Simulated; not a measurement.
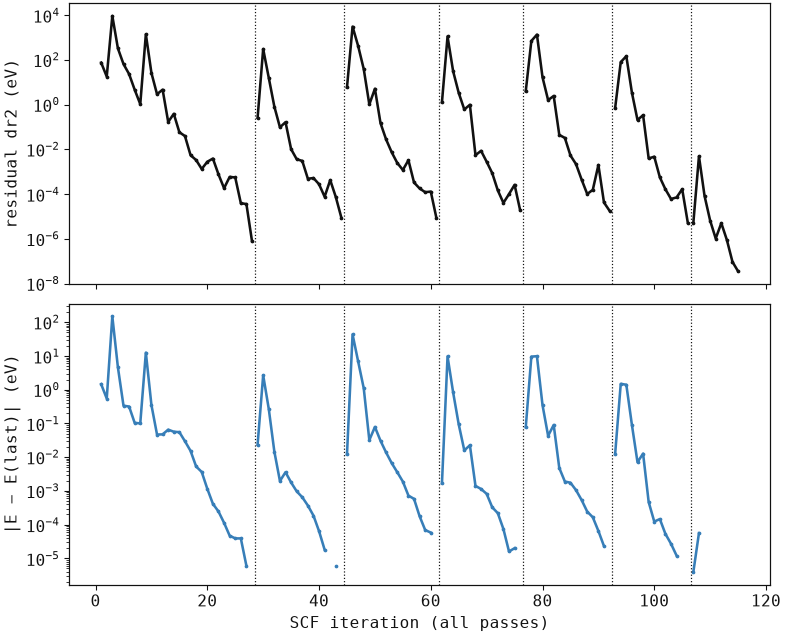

The plot shows the SCF iterations of a calculation: density residual dr2, distance of the Harris–Foulkes energy from its last value in each pass. Each stretch between dotted lines is the SCF of one geometry step of a relaxation. Energy differences below 3 × 10⁻⁶ eV aren't drawn. dr2 is the charge part; the magnetisation has a residual of its own.

Co₄C (slab, 5 atoms in the cell), run with an electronic-structure code.

```
crystal:
  lattice:
    - [2.4564222732, 0.0, 0.0]
    - [-1.2282111366, 2.127324091, 0.0]
    - [0.0, 0.0, 24.9541203316]
  atoms:
    - { symbol: Co, position: [0.6666666667, 0.3333333333, 0.3406251107], spin: 1.94 }
    - { symbol: Co, position: [0.3333333333, 0.6666666667, 0.4201593419], spin: 1.89 }
    - { symbol: Co, position: [0.6666666667, 0.3333333333, 0.5015769988], spin: 1.88 }
    - { symbol: Co, position: [0.3333333333, 0.6666666667, 0.578555267], spin: 1.92 }
    - { symbol: C, position: [0.3333333333, 0.6666666667, 0.6595038227], spin: 2.0 }
basis:
  ecutwfc: 420
kpoints:
  mp_grid: { grid: [12, 12, 1] }
hamiltonian:
  xc: pbesol
  hubbard: { sites: [{ species: Co, l: d, u_eff: 1.0 }], double_counting: fll }
scf:
  occupations: { method: gaussian, width: 0.1 }
output:
  forces: true
  eigenvalues: true
magnetization:
  spin_polarized: true
relax:
  adjacent_minimum: "off"
  f_tol: 0.03
  max_steps: 70
  constraints: [{ sites: [0, 1] }]
efield:
  axis: 3
  dipole_correction: true
  ramp_width: 0.04
```

Launched with:
```bash
dft run input.yaml --threads 2 --pin off --max-ram 5120MiB --backend cpu --events-out ev --progress --plain --runs-dir out
```

Q: How did this run end?

A: It converged, after 115 iterations in all. There are 7 passes, of 28, 16, 17, 15, 16, 14 and 9 iterations. In pass 1 (steps counted along the axis), the residual falls unevenly and jumps up by a factor of two or more 5 times on the way down, most sharply at step 9 (by about 3 orders of magnitude). The first pass is the longest because it starts from scratch; later ones start from the previous geometry's density. The program keeps the magnetisation out of the quasi-Newton mixer until iteration 8 and then restarts the mixer with it. The relaxation met its thresholds.

Run time: the run behind this (5 atoms in its input) took 41 s of wall time on 2 threads of AMD EPYC 9R45 (Zen 5), with a peak memory of 0.63 GiB. The host was shared with other jobs. The program was a development build.
